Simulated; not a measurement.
# Cs2AgSbBr6 (Fm-3m): the gap up the ladder of methods

What gap does each level of theory give for Cs2AgSbBr6 (Fm-3m), and in what time?

Program: an electronic-structure code. Level of theory: density functionals, hybrids and G0W0, plane waves, PAW. Results are calculated unless marked as measured.

**The experiments to reproduce.**

- Gap 2.18 eV: indirect optical gap from Tauc plot; photothermal deflection spectroscopy; film (solution-processed film on quartz, about 200 nm thick) (“Bandgap Lowering in Mixed Alloys of Cs2Ag(SbxBi1-x)Br6 Double Perovskite Thin Films”, 2020, arxiv:2007.00388).

This is a report of a sequence of runs, with most program output left out.

In doubt: one-shot GW on d or f shells is unsure (steps 7, 8, 9), so the values of those runs are not to be relied on; masses and optical values from hybrid runs of this build are listed as unsure (steps 8, 9), which bears on the screening that GW takes from such a start.

## (1) The starting structure

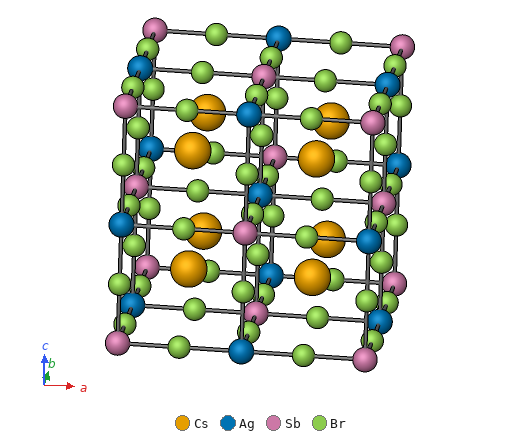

The cell as given, slightly off an axis (caesium orange, silver blue, antimony pink, bromine green). This picture shows the conventional cell, with its axes. Some periodic images of atoms are drawn too.

The cell and positions are those that the Materials Project relaxed with its own functionals (PBE, PBE+U or r2SCAN), kept fixed. Spin-orbit coupling is left out unless a step names it.

The logs state that the PAW files were generated under PBE.

## (2) LDA on the 4×4×4 mesh

This step: DFT, LDA, plane waves, PAW; PAW set soft_1.

Input file input.yaml:

```yaml
crystal:
  lattice:
    - [0.0, 5.689253, 5.689253]
    - [5.689253, 0.0, 5.689253]
    - [5.689253, 5.689253, 0.0]
  atoms:
    - { symbol: Cs, position: [0.75, 0.75, 0.75] }
    - { symbol: Cs, position: [0.25, 0.25, 0.25] }
    - { symbol: Ag, position: [0.5, 0.5, 0.5] }
    - { symbol: Sb, position: [0.0, 0.0, 0.0] }
    - { symbol: Br, position: [0.751554, 0.248446, 0.248446] }
    - { symbol: Br, position: [0.248446, 0.248446, 0.751554] }
    - { symbol: Br, position: [0.248446, 0.751554, 0.751554] }
    - { symbol: Br, position: [0.248446, 0.751554, 0.248446] }
    - { symbol: Br, position: [0.751554, 0.248446, 0.751554] }
    - { symbol: Br, position: [0.751554, 0.751554, 0.248446] }
kpoints:
  mp_grid: { grid: [4, 4, 4] }
  band_path:
    path:
      - [0.0, 0.0, 0.0]
      - [0.5, 0.0, 0.5]
      - [0.625, 0.25, 0.625]
      - [0.375, 0.375, 0.75]
      - [0.5, 0.5, 0.5]
      - [0.5, 0.25, 0.75]
      - [0.5, 0.4, 0.6]
    npoints: 1
hamiltonian:
  xc: lda
  pseudopotentials: { kind: paw, paw: { folder: soft_1 }, xc_functional: pbe }
scf:
  occupations: { method: fixed }
  n_extra_bands: 7
output:
  eigenvalues: true
  forces: true
  stress: true
```

Run with:

```bash
dft run input.yaml --threads 3 --pin off --max-ram 92160MiB --backend cuda --events-out ev --progress --plain --runs-dir out --devices 1 --max-vram 13GiB
```

Elapsed: 5.8 s, on 1 × NVIDIA H100 80GB HBM3 (shared by 6 runs) with 3 threads of AMD EPYC 7R13 (Zen 3), shared host; peak memory 1 GiB.

This step gave:

- pressure: -2.973 GPa
- gap: 0.7603 eV
- valence top at: X
- conduction bottom at: L
- least direct gap: 1.791 eV

Over mesh and listed points the gap is 0.760 eV, from k = (0.500, 0.000, 0.500) to k = (0.500, 0.500, 0.500). The least direct gap found is 1.791 eV, at k = (0.500, 0.400, 0.600).

## (3) r2SCAN on the 4×4×4 mesh

Levels along a band path and on the mesh show where this functional puts the band edges.

This step: DFT, r2SCAN, plane waves, PAW; PAW set soft_1.

input.yaml: that of step 2 with these lines changed.

```diff
@@ -20,15 +20,10 @@
     path:
-      - [0.0, 0.0, 0.0]
-      - [0.5, 0.0, 0.5]
-      - [0.625, 0.25, 0.625]
-      - [0.375, 0.375, 0.75]
-      - [0.5, 0.5, 0.5]
-      - [0.5, 0.25, 0.75]
-      - [0.5, 0.4, 0.6]
-    npoints: 1
+      - [[0.0, 0.0, 0.0], [0.5, 0.0, 0.5], [0.625, 0.25, 0.625]]
+      - [[0.375, 0.375, 0.75], [0.0, 0.0, 0.0], [0.5, 0.5, 0.5], [0.5, 0.25, 0.75], [0.5, 0.0, 0.5]]
+    npoints: 10
 hamiltonian:
-  xc: lda
-  pseudopotentials: { kind: paw, paw: { folder: soft_1 }, xc_functional: pbe }
+  xc: r2scan
+  pseudopotentials: { kind: paw, paw: { folder: soft_1 } }
 scf:
-  occupations: { method: fixed }
+  occupations: { method: fermi_dirac, width: 0.02 }
   n_extra_bands: 7
@@ -38 +33,5 @@
   stress: true
+  write_density: true
+  write_potential: true
+  elf: true
+  volumetric_format: npy
```

Elapsed: 12 s, on 1 × NVIDIA H100 80GB HBM3 (shared by 6 runs) with 3 threads; peak memory 1.7 GiB; 22 s of CPU time.

Numbers from this step:

```yaml
pressure: -0.8310 GPa
filled_bands: 47
gap: 1.203 eV
valence_top_at: X
conduction_bottom_at: L
least_direct_gap: 2.214 eV
```

Over mesh and path the gap is 1.203 eV, from k = (0.500, 0.000, 0.500) to k = (0.500, 0.500, 0.500). The least direct gap found is 2.214 eV, at k = (0.500, 0.400, 0.600). r2SCAN against LDA: 1.203 − 0.760 = +0.443 eV. The runs also differ in plane-wave cutoff (420 eV and 500 eV), so how much of this comes from the functional alone is not known.

## (4) r2SCAN+SOC on the 4×4×4 mesh

This run has two-component orbitals with spin-orbit coupling.

This step: DFT, r2SCAN with spin-orbit coupling, plane waves, PAW; PAW set soft_1.

input.yaml, the sections that differ from step 3:

```yaml
kpoints:
  mp_grid: { grid: [4, 4, 4] }
  band_path:
    path:
      - [0.0, 0.0, 0.0]
      - [0.5, 0.0, 0.5]
      - [0.625, 0.25, 0.625]
      - [0.375, 0.375, 0.75]
      - [0.5, 0.5, 0.5]
      - [0.5, 0.25, 0.75]
      - [0.5, 0.4, 0.6]
    npoints: 1
hamiltonian:
  xc: r2scan
  pseudopotentials: { kind: paw_fr, paw: { folder: soft_1 } }
scf:
  occupations: { method: fermi_dirac, width: 0.02 }
  n_extra_bands: 14
magnetization:
  noncollinear: true
  spin_orbit: true
# crystal, output: as in step 3
```

Wall time 18 s (1 × NVIDIA H100 80GB HBM3 (shared by 6 runs) with 3 threads); peak memory 2.2 GiB; 34 s of CPU time.

Numbers from this step:

- pressure: -0.8146 GPa
- gap: 1.165 eV
- valence top at: X
- conduction bottom at: L
- least direct gap: 2.159 eV

Over mesh and listed points the gap is 1.165 eV, from k = (0.500, 0.000, 0.500) to k = (0.500, 0.500, 0.500). The least direct gap found is 2.159 eV, at k = (0.500, 0.400, 0.600). r2SCAN+SOC against r2SCAN: 1.165 − 1.203 = −0.038 eV, with the same mesh, set of files (read in its fully relativistic form for the spin-orbit run) and cutoff, and both edges at the same k points. The spin-orbit run sees mesh and listed points alone, so its gap is an upper bound: the coupling can move an edge off these points, and the change over the zone, its sign included where it is small, is not known.

## (5) HSE06 on the 2×2×2 mesh

HSE06 mixes in a quarter of exact exchange at short range.

This step: DFT, HSE06, plane waves, PAW; PAW set soft_1.

input.yaml: that of step 4 with these lines changed.

```diff
@@ -17,3 +17,3 @@
 kpoints:
-  mp_grid: { grid: [4, 4, 4] }
+  mp_grid: { grid: [2, 2, 2] }
   band_path:
@@ -29,17 +29,8 @@
 hamiltonian:
-  xc: r2scan
-  pseudopotentials: { kind: paw_fr, paw: { folder: soft_1 } }
+  xc: hse06
+  pseudopotentials: { kind: paw, paw: { folder: soft_1 } }
 scf:
-  occupations: { method: fermi_dirac, width: 0.02 }
-  n_extra_bands: 14
-magnetization:
-  noncollinear: true
-  spin_orbit: true
+  occupations: { method: fixed }
+  n_extra_bands: 7
 output:
   eigenvalues: true
-  forces: true
-  stress: true
-  write_density: true
-  write_potential: true
-  elf: true
-  volumetric_format: npy
```

It took 25 s on 1 × NVIDIA H100 80GB HBM3 (shared by 6 runs) with 3 threads; peak memory 1.3 GiB; 44 s of CPU time.

Numbers from this step:

```
gap                     : 1.663 eV
valence top at          : X
conduction bottom at    : L
least direct gap        : 2.688 eV
exact-exchange fraction : 0.25
```

Over mesh and listed points the gap is 1.663 eV, from k = (0.500, 0.000, 0.500) to k = (0.500, 0.500, 0.500). The least direct gap found is 2.688 eV, at k = (0.500, 0.400, 0.600). HSE06 against LDA: 1.663 − 0.760 = +0.903 eV. The runs also differ in mesh (4×4×4 and 2×2×2), so how much of this comes from the functional alone is not known.

## (6) PBE0 on the 2×2×2 mesh

PBE0 mixes in a quarter of exact exchange at all distances.

This step: DFT, PBE0, plane waves, PAW; PAW set soft_1.

input.yaml: that of step 5 with these lines changed.

```diff
@@ -29,3 +29,3 @@
 hamiltonian:
-  xc: hse06
+  xc: pbe0
   pseudopotentials: { kind: paw, paw: { folder: soft_1 } }
@@ -36 +36,5 @@
   eigenvalues: true
+  write_density: true
+  write_potential: true
+  elf: true
+  volumetric_format: npy
```

The job ended after 27 s (1 × NVIDIA H100 80GB HBM3 (shared by 6 runs) with 3 threads; peak memory 1.3 GiB; 37 s of CPU time).

Numbers from this step:

- gap: 2.322 eV
- valence top at: X
- conduction bottom at: L
- least direct gap: 3.349 eV
- exact-exchange fraction: 0.25

Over mesh and listed points the gap is 2.322 eV, from k = (0.500, 0.000, 0.500) to k = (0.500, 0.500, 0.500). The least direct gap found is 3.349 eV, at k = (0.500, 0.400, 0.600). PBE0 against HSE06: 2.322 − 1.663 = +0.659 eV, with the same mesh, files and cutoff, and both edges at the same k points.

## (7) G0W0@r2SCAN, 2×2×2 mesh, 1099 empty bands, screening to 120 eV, PAW set soft_1 files

G0W0 replaces the xc potential by a self-energy built once from the orbitals of the start. Levels are corrected in the window of bands that the input names, at points of the mesh.

This step: G0W0 on r2SCAN, plane waves, PAW; PAW set soft_1.

input.yaml: that of step 6 with these lines changed.

```diff
@@ -18,14 +18,4 @@
   mp_grid: { grid: [2, 2, 2] }
-  band_path:
-    path:
-      - [0.0, 0.0, 0.0]
-      - [0.5, 0.0, 0.5]
-      - [0.625, 0.25, 0.625]
-      - [0.375, 0.375, 0.75]
-      - [0.5, 0.5, 0.5]
-      - [0.5, 0.25, 0.75]
-      - [0.5, 0.4, 0.6]
-    npoints: 1
 hamiltonian:
-  xc: pbe0
+  xc: r2scan
   pseudopotentials: { kind: paw, paw: { folder: soft_1 } }
@@ -33,8 +23,7 @@
   occupations: { method: fixed }
-  n_extra_bands: 7
-output:
-  eigenvalues: true
-  write_density: true
-  write_potential: true
-  elf: true
-  volumetric_format: npy
+gw:
+  n_empty_bands: 1099
+  ecut_chi: 120.0
+  qp_bands: [v3, c3]
+  qp_kpoints: band_edges
+  screening: { model: contour_deformation }
```

Elapsed: 26 s, on 1 × NVIDIA H100 80GB HBM3 (shared by 6 runs) with 3 threads; peak memory 3.2 GiB; 43 s of CPU time.

This step gave:

| Property | Result |
| --- | --- |
| bands summed | 1146 |
| RPA ε∞ on this mesh (eigenvalues) | 5.267, 5.267, 5.267 |
| plane waves in the screening matrix | 1067 |
| G0W0 gap over the corrected points | 1.944 eV |
| k of the valence top | 0, -0.5, -0.5 |
| k of the conduction bottom | 0, 0, -0.5 |
| starting gap on the mesh | 1.184 eV |
| Z at the valence top | 0.7587 |
| Z at the conduction bottom | 0.7792 |
| least direct G0W0 gap over the corrected points | 3.205 eV |

Over all 3 irreducible mesh points the G0W0 gap is 1.944 eV, from k = (0.000, -0.500, -0.500) to k = (0.000, 0.000, -0.500). The r2SCAN gap of this run on the mesh is 1.184 eV. The two states that bound the G0W0 gap lie that far apart at the start, so the correction of the gap is 1.944 − 1.184 = +0.760 eV.

## (8) G0W0@HSE06, 2×2×2 mesh, 1099 empty bands, screening to 120 eV, PAW set soft_1 files

This step: G0W0 on HSE06, plane waves, PAW; PAW set soft_1.

input.yaml: that of step 7 with these lines changed.

```diff
@@ -19,3 +19,3 @@
 hamiltonian:
-  xc: r2scan
+  xc: hse06
   pseudopotentials: { kind: paw, paw: { folder: soft_1 } }
```

Run time: 2.9 min. Hardware: 1 × NVIDIA H100 80GB HBM3 (shared by 6 runs) with 3 threads; peak memory 2.4 GiB.

This step gave:

```yaml
bands_summed: 1146
rpa_eps_infinity_on_this_mesh_eigenvalues: 4.451, 4.451, 4.451
plane_waves_in_the_screening_matrix: 1067
g0w0_gap_over_the_corrected_points: 2.216 eV
k_of_the_valence_top: 0, -0.5, -0.5
k_of_the_conduction_bottom: 0, 0, -0.5
starting_gap_on_the_mesh: 1.663 eV
z_at_the_valence_top: 0.7822
z_at_the_conduction_bottom: 0.7990
least_direct_g0w0_gap_over_the_corrected_points: 3.465 eV
```

Over all 3 irreducible mesh points the G0W0 gap is 2.216 eV, from k = (0.000, -0.500, -0.500) to k = (0.000, 0.000, -0.500). The HSE06 gap of this run on the mesh is 1.663 eV. The two states that bound the G0W0 gap lie that far apart at the start, so the correction of the gap is 2.216 − 1.663 = +0.553 eV. G0W0@HSE06 against G0W0@r2SCAN with 1146 bands: 2.216 − 1.944 = +0.272 eV. The runs also differ in plane-wave cutoff (500 eV and 420 eV), so how much of this comes from the start alone is not known. The program's warnings for this run: eigensolver not converged.

## (9) G0W0@PBE0, 2×2×2 mesh, 1099 empty bands, screening to 120 eV, PAW set soft_1 files

This step: G0W0 on PBE0, plane waves, PAW; PAW set soft_1.

input.yaml: that of step 8 with these lines changed.

```diff
@@ -19,3 +19,3 @@
 hamiltonian:
-  xc: hse06
+  xc: pbe0
   pseudopotentials: { kind: paw, paw: { folder: soft_1 } }
```

Run time: 1.7 min. Hardware: 1 × NVIDIA H100 80GB HBM3 (shared by 6 runs) with 3 threads; peak memory 2.4 GiB; 2.4 min of CPU time.

This step gave:

```
bands summed                                    : 1146
RPA ε∞ on this mesh (eigenvalues)               : 3.966, 3.966, 3.966
plane waves in the screening matrix             : 1067
G0W0 gap over the corrected points              : 2.436 eV
k of the valence top                            : 0, -0.5, -0.5
k of the conduction bottom                      : 0, 0, -0.5
starting gap on the mesh                        : 2.322 eV
Z at the valence top                            : 0.7999
Z at the conduction bottom                      : 0.8156
least direct G0W0 gap over the corrected points : 3.690 eV
```

Over all 3 irreducible mesh points the G0W0 gap is 2.436 eV, from k = (0.000, -0.500, -0.500) to k = (0.000, 0.000, -0.500). The PBE0 gap of this run on the mesh is 2.322 eV. The two states that bound the G0W0 gap lie that far apart at the start, so the correction of the gap is 2.436 − 2.322 = +0.114 eV. G0W0@PBE0 against G0W0@HSE06 with 1146 bands: 2.436 − 2.216 = +0.220 eV, with the same mesh, files and cutoffs, and both edges at the same k points. The program's warnings for this run: coarse exchange mesh.

[end of part 1 of 2]

[Paths, hosts, dates, memory and timing lines, banners, echoed tables and standing remarks are left out of the program output.]

[Logs are printed without paths, hosts, clocks, repeated set-up lines and the standing remarks that a program may print on its own settings, such as how far it seeks lower states.]

[Runs of the session that timed out or met a known fault of the program may be left out.]

[Cells called generated may have been cut or substituted from an entry of the Crystallography Open Database or the Materials Project.]

[Hosts, paths, dates, database ids (printed as entryN), source tags and the programs' standing remarks are cut or masked in the printed files.]

[Where an RPA ε∞ is given, it is that of the G0W0 mesh and is not shown converged in it. Names of k-points follow the symmetry that the program found, which can be lower than the space group named. Band edges on a path are those of the sampled points; other points can move an edge, and change direct to indirect where valleys lie close.]

[Hybrid gaps are those of their k-mesh and are not shown converged in it.]
